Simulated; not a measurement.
## Single-point calculation, with input and output: CaTiO3

System: CaTiO3 (I4/mcm, 10 atoms in the cell).
Method: DFT PBEsol+U, scalar-relativistic, plane waves, PAW, Ueff = 5 eV on Ti d, no spin polarisation.

The structure derives from a Materials Project entry. It belongs to a series of runs on one base structure; here: band edges sought over the zone. Figures and captions count atoms from 1; the log counts them from 0 in places.

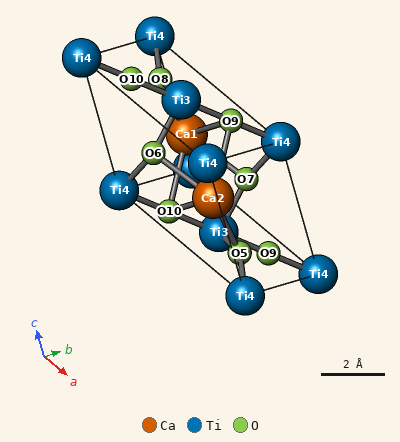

The structure (ball-and-stick view of the cell of the calculation, seen slightly off an axis; atoms are numbered from 1 in the order of the input). An atom can appear more than once, as a periodic image.

### Results in brief

```csv
quantity,value
outcome,converged
space group (tolerance 0.01 Å),I4/mcm (140)
electrons treated,80
free energy,−11908.6472 eV
Fermi energy,10.819 eV
gap on the k-point mesh,2.98 eV
gap on the band path,2.98 eV
pressure,−0.04 GPa
largest force (length of the vector),under 0.001 eV/Å
hardware,"8 threads of Arm Neoverse V2, 112 GiB of memory available, shared host"
wall time,7.2 s (CPU time 45 s)
peak memory,0.72 GiB
```

### The input
```yaml
crystal:
  lattice:
    - [-2.6794620732, 2.6794620732, 3.8934343054]
    - [2.6794620732, -2.6794620732, 3.8934343054]
    - [2.6794620732, 2.6794620732, -3.8934343054]
  atoms:
    - { symbol: Ca, position: [0.25, 0.75, 0.5] }
    - { symbol: Ca, position: [0.75, 0.25, 0.5] }
    - { symbol: Ti, position: [0.5, 0.5, 0.0] }
    - { symbol: Ti, position: [0.0, 0.0, 0.0] }
    - { symbol: O, position: [0.8124431024, 0.3124431024, 0.1248862047] }
    - { symbol: O, position: [0.3124431024, 0.1875568976, 0.5] }
    - { symbol: O, position: [0.6875568976, 0.8124431024, 0.5] }
    - { symbol: O, position: [0.1875568976, 0.6875568976, 0.8751137953] }
    - { symbol: O, position: [0.75, 0.75, 0.0] }
    - { symbol: O, position: [0.25, 0.25, 0.0] }
basis:
  ecutwfc: 420
  xc_grid: 2
kpoints:
  mp_grid: { grid: [6, 6, 6] }
  band_path: { path: [VBM, CBM], npoints: 2 }
hamiltonian:
  xc: pbesol
  hubbard: { sites: [{ species: Ti, l: d, u_eff: 5.0 }] }
scf:
  occupations: { method: gaussian, width: 0.02 }
output:
  forces: true
  stress: true
  eigenvalues: true
```

Run as:
```bash
dft run input.yaml --threads 8 --pin off --max-ram 16384MiB --backend cpu --events-out ev --progress --plain --runs-dir out
```

### What the program printed
```
Ca: projections on atomic orbitals take those of the free atom [Ne] 3s2 3p6 4s2, of charge +0.00 (hamiltonian.pseudopotentials.projection_atoms); the dataset's partial waves leave at most 2.9e-7 of an orbital's norm unspanned inside its sphere
Ti: projections on atomic orbitals take those of the free atom [Ne] 3s2 3p6 3d2 4s2, of charge +0.00 (hamiltonian.pseudopotentials.projection_atoms); the dataset's partial waves leave at most 4.1e-7 of an orbital's norm unspanned inside its sphere
O: projections on atomic orbitals take those of the free atom [He] 2s2 2p4, of charge +0.00 (hamiltonian.pseudopotentials.projection_atoms); the dataset's partial waves leave at most 1.9e-8 of an orbital's norm unspanned inside its sphere
Engine: dft, aarch64-unknown-linux-gnu
Pseudopotentials: kind: paw
Pseudopotential: Ca, paw, valence charge 10, recommended cutoff 420 eV (normal), Ca.paw
Pseudopotential: Ti, paw, valence charge 12, recommended cutoff 420 eV (normal), Ti.paw
Pseudopotential: O, paw, valence charge 6, recommended cutoff 420 eV (normal), O.paw
Functional definition: PBEsol
  exchange = pbesol_x
  correlation = pbesol_c
Crystal: 10 atoms, lattice volume = 111.812 Å³
Basis set: ecut = 420 eV, 2149 PW (Γ), exchange–correlation on 80×80×80 points (8 copies of the dense FFT grid, shifted against one another)
Bands: 50, of which v1, the nominal top of the filled ones, is band 40 counted from 1 (39 counted from 0)
Symmetry: 16 space group operations
Space group: I4/mcm (ITA 140), of the structure as read, at distance tolerance 4.8e-5 Å
k-points: 30 of 216
Non-local potential: Ca, projectors of the file, l = 0: 3, l = 1: 2, l = 2: 2
Non-local potential: Ti, projectors of the file, l = 0: 3, l = 1: 2, l = 2: 3, l = 3: 1
Non-local potential: O, projectors of the file, l = 0: 2, l = 1: 2, l = 2: 1
PAW form: soft (Blöchl's): semilocal exchange-correlation on the pseudo side does not see the compensation charge
PAW frozen core: Ca, regenerated for the run's functional, and the local potential with it (the file was generated under x = pbe(κ = 0.804, μ = 0.2195149727645171), c = pbe(β = 0.06672455060314922))
PAW frozen core: Ti, regenerated for the run's functional, and the local potential with it (the file was generated under x = pbe(κ = 0.804, μ = 0.2195149727645171), c = pbe(β = 0.06672455060314922))
PAW frozen core: O, regenerated for the run's functional, and the local potential with it (the file was generated under x = pbe(κ = 0.804, μ = 0.2195149727645171), c = pbe(β = 0.06672455060314922))
PAW one-centre angular grid: Ca, 110 points (default); XC on 64 Gauss nodes
PAW one-centre angular grid: Ti, 590 points (default); XC on 64 Gauss nodes
PAW one-centre angular grid: O, 110 points (default); XC on 64 Gauss nodes
Initial density: superposition of atomic densities (chi_scale 0.1, normalization cell, long waves of neutral atoms under a Hubbard term (reshape's long-wave potential 0.00 eV rms, cloud 2.42 Å wide))
Initial wavefunctions: pseudopotential atomic-orbital guess
Functional: x = pbesol(κ = 0.804, μ = 0.12345679012345678), c = pbesol(β = 0.046)
SCF iter   1: F=—  HF=-11910.410088 eV  |F-HF|=—  |Δ(HF+E_count)|=         —  Δρ=7.19e-2  dr2=7.25e0  ethr=3.10e-3  ⟨swp⟩=11.4  Hψ=7998  notcnv=0
preconditioner: auto → Resta (q_TF=auto, 2.580 Å⁻¹)  ε∞=4.8  [insulator: Δε(μ)=3.819 eV  Ē_g=14.033 eV  σ=0.020 eV  W_gap=1.00  n_scr=26 (ndim 8)  ℏωp=27.2 eV  f_vac=0.000  D(μ)=0.00/eV (n_scr^D=0)  ε∞_Penn≈4.8]
SCF iter   2: F=—  HF=-11908.776698 eV  |F-HF|=—  |Δ(HF+E_count)|=    1.63e0  Δρ=3.49e-2  dr2=1.15e0  ethr=3.10e-3  ⟨swp⟩=3.4  Hψ=3244  notcnv=0  defer=122
SCF iter   3: F=—  HF=-11908.642913 eV  |F-HF|=—  |Δ(HF+E_count)|=   1.34e-1  Δρ=1.45e-2  dr2=2.28e-1  ethr=1.44e-3  ⟨swp⟩=3.3  Hψ=2957  notcnv=0  defer=120
SCF iter   4: F=—  HF=-11908.646323 eV  |F-HF|=—  |Δ(HF+E_count)|=   3.41e-3  Δρ=7.43e-3  dr2=4.74e-2  ethr=2.86e-4  ⟨swp⟩=3.7  Hψ=3143  notcnv=0  defer=114
SCF iter   5: F=—  HF=-11908.646443 eV  |F-HF|=—  |Δ(HF+E_count)|=   1.21e-4  Δρ=1.67e-3  dr2=2.62e-3  ethr=5.92e-5  ⟨swp⟩=3.5  Hψ=2447  notcnv=0  defer=105
SCF iter   6: F=—  HF=-11908.647255 eV  |F-HF|=—  |Δ(HF+E_count)|=   8.12e-4  Δρ=7.89e-4  dr2=5.75e-4  ethr=3.28e-6  ⟨swp⟩=2.1  Hψ=2318  notcnv=0  defer=104
SCF iter   7: F=—  HF=-11908.647219 eV  |F-HF|=—  |Δ(HF+E_count)|=   3.58e-5  Δρ=2.19e-4  dr2=4.36e-5  ethr=7.19e-7  ⟨swp⟩=2.0  Hψ=2109  notcnv=0  defer=104
SCF iter   8: F=—  HF=-11908.647243 eV  |F-HF|=—  |Δ(HF+E_count)|=   2.35e-5  Δρ=4.83e-5  dr2=2.49e-6  ethr=5.45e-8  ⟨swp⟩=2.1  Hψ=2014  notcnv=0  defer=102
SCF iter   9: F=—  HF=-11908.647244 eV  |F-HF|=—  |Δ(HF+E_count)|=   1.21e-6  Δρ=1.11e-5  dr2=1.82e-7  ethr=3.11e-9  ⟨swp⟩=2.8  Hψ=2782  notcnv=0  defer=102
SCF iter  10: F=-11908.647244 eV  HF=-11908.647244 eV  |F-HF|=9.15e-10  |Δ(HF+E_count)|=   5.86e-8  Δρ=2.22e-6  dr2=7.53e-9  ethr=1.25e-10  ⟨swp⟩=16.9  Hψ=7522  notcnv=0
SCF 1 converged in 10 iterations: F = -11908.647244 eV  dr2 = 7.53e-9
  greatest PAW one-centre occupation: 0.999 electrons in one spin orbital (limit 2), on the Ti atom at site 3 (counted from 0), in its partial waves of l = 0
```

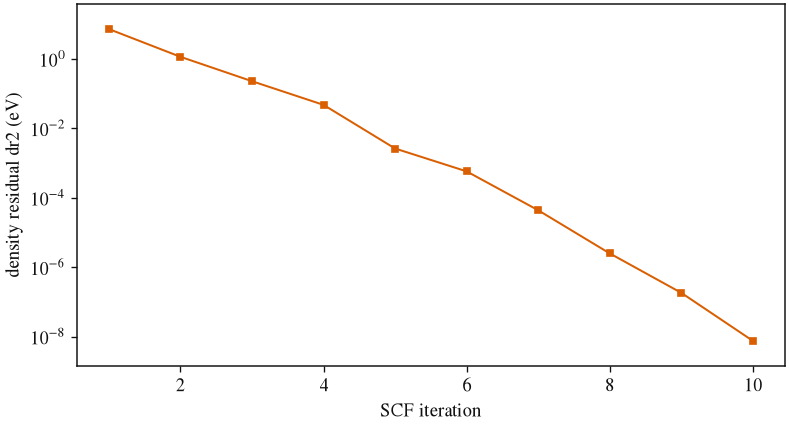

Convergence of the self-consistent field: density residual dr2 against the SCF iteration. The residual falls at every step.

```
NSCF: frozen V_eff on 30 k-points
NSCF: frozen V_eff on 30 k-points
NSCF: frozen V_eff on 30 k-points
NSCF: frozen V_eff on 30 k-points
NSCF: frozen V_eff on 2 k-points
NSCF: frozen V_eff on 12 k-points
NSCF: frozen V_eff on 11 k-points
NSCF: frozen V_eff on 12 k-points
NSCF: frozen V_eff on 9 k-points
NSCF: frozen V_eff on 6 k-points
NSCF: frozen V_eff on 3 k-points
NSCF: frozen V_eff on 6 k-points
NSCF: frozen V_eff on 3 k-points
SCF converged after 10 iterations
Free energy (F): -11908.647244 eV
Harris-Foulkes:  -11908.647244 eV  (|F-HF|=9.15e-10)
Internal energy: -11908.647244 eV  (E = F + TS)
E sigma→0 (E₀):  -11908.647244 eV
Fermi energy:    10.819381 eV
--- Per-component energies (eV) ---
  E_band       = -539.603018
  E_kinetic    = 2155.275470
  E_local      = -4713.211752  (includes V_loc(G=0)·N_el)
  E_nonlocal   = 421.580871
  E_hartree    = 1709.380144
  E_xc         = -909.878312
  E_vxc        = -1154.923049  (∫ρ·V_xc dr)
  E_hubbard    = 8.292529  (on-site DFT+U / exact-exchange correction)
  E_vhub       = 5.718769  (the Hubbard potential's part of the band-sum identity)
  E_paw        = -4625.087998  (= ΣΔE_a)
  E_vpaw       = -672.820757  (= ΣTr[D̂ρ^β])
  E_aug_tail   = 0.015062  (compensation charges beyond the density's cutoff)
  E_ewald      = -5955.741343
  E_core_change = 0.728085  (= ΣΔE_core)
  E_smearing   = -0.000000  (= −TS)
  E_closure    = 0.000000  (closes the sum)
  Σ components = -11908.647244   (vs F -11908.647244, Δ=0.00e0)
--- Forces (eV/Å), atoms counted from 1 ---
  atom   1  Ca     0.00000000     0.00000000     0.00000000
  atom   2  Ca     0.00000000     0.00000000     0.00000000
  atom   3  Ti    -0.00000000     0.00000000     0.00000000
  atom   4  Ti     0.00000000    -0.00000000    -0.00000000
  atom   5  O      0.00004299     0.00004299     0.00000000
  atom   6  O     -0.00004299     0.00004299    -0.00000000
  atom   7  O      0.00004299    -0.00004299     0.00000000
  atom   8  O     -0.00004299    -0.00004299     0.00000000
  atom   9  O     -0.00000000     0.00000000     0.00000000
  atom  10  O      0.00000000     0.00000000     0.00000000
  max |Σ_I F_I| component: 7.81e-18 eV/Å
--- Stress (GPa, compression-positive) ---
       -0.045195      -0.000000       0.000000
       -0.000000      -0.045195       0.000000
        0.000000      -0.000000      -0.042508
  P = ⅓ Tr σ = -0.0443 GPa (-0.443 kbar)
--- Band table (eV; the first three rows and the last of 30) ---
  k-point 0: bands = ["-47.8470", "-47.8419", "-28.6529", "-28.6262", "-24.2465", "-24.2058", "-24.2058", "-24.1902", "-24.1388", "-24.1388", "-9.9883", "-9.8816", "-9.8816", "-9.8194", "-9.8194", "-9.7043", "-7.9815", "-6.8003", "-6.5645", "-6.4359", "-6.3045", "-6.3045", "4.8221", "5.4318", "5.4432", "5.4940", "5.6123", "5.6123", "6.3882", "6.5372", "6.5372", "8.1469", "8.4561", "8.4561", "8.4849", "9.0126", "9.2582", "9.2582", "9.2652", "9.2652", "12.3096", "12.3096", "12.3830", "13.3141", "13.8747", "14.2233", "14.2233", "14.4624", "14.8848", "14.9330"]
  k-point 1: bands = ["-47.8464", "-47.8423", "-28.6508", "-28.6251", "-24.2475", "-24.2069", "-24.1893", "-24.1875", "-24.1566", "-24.1380", "-10.0068", "-9.9267", "-9.9125", "-9.8493", "-9.8162", "-9.6994", "-7.7750", "-6.7697", "-6.5193", "-6.4681", "-6.4330", "-6.2590", "4.8630", "5.3993", "5.4424", "5.6943", "5.8070", "5.8500", "6.1804", "6.4140", "6.6165", "7.8065", "7.9227", "8.3163", "8.4879", "8.8832", "8.9546", "9.0052", "9.0441", "9.3145", "12.3090", "12.6691", "12.8001", "13.5359", "14.0718", "14.1059", "14.2028", "14.5310", "15.1091", "15.4907"]
  k-point 2: bands = ["-47.8448", "-47.8428", "-28.6467", "-28.6234", "-24.2496", "-24.2091", "-24.1924", "-24.1876", "-24.1510", "-24.1364", "-10.1135", "-10.0388", "-9.9730", "-9.8104", "-9.7836", "-9.6895", "-7.3395", "-6.7771", "-6.7129", "-6.4748", "-6.4309", "-6.1634", "4.8205", "5.1227", "5.3395", "5.3747", "6.3504", "6.4574", "6.4899", "6.5542", "7.1500", "7.2704", "7.4496", "7.4822", "7.9505", "8.3220", "8.6564", "8.7527", "8.8325", "9.3298", "12.3183", "13.3214", "13.4363", "13.4379", "13.8722", "14.1662", "14.2483", "15.3008", "15.6015", "15.8035"]
  k-point 29: bands = ["-47.8443", "-47.8420", "-28.6450", "-28.6234", "-24.2515", "-24.2093", "-24.2093", "-24.1836", "-24.1360", "-24.1360", "-10.2538", "-9.9954", "-9.9954", "-9.7671", "-9.7671", "-9.6689", "-7.1960", "-6.8680", "-6.7393", "-6.6461", "-6.1868", "-6.1868", "4.9700", "5.0073", "5.1733", "5.4456", "6.5508", "6.5508", "6.7512", "6.7512", "6.8370", "7.4309", "7.4309", "7.5909", "7.8187", "7.8244", "7.8244", "8.9143", "9.1881", "9.1881", "12.4752", "13.2860", "13.5055", "13.5055", "13.9781", "13.9781", "14.5999", "14.6992", "15.5422", "15.7405"]
Occupation matrices written to [file]
```
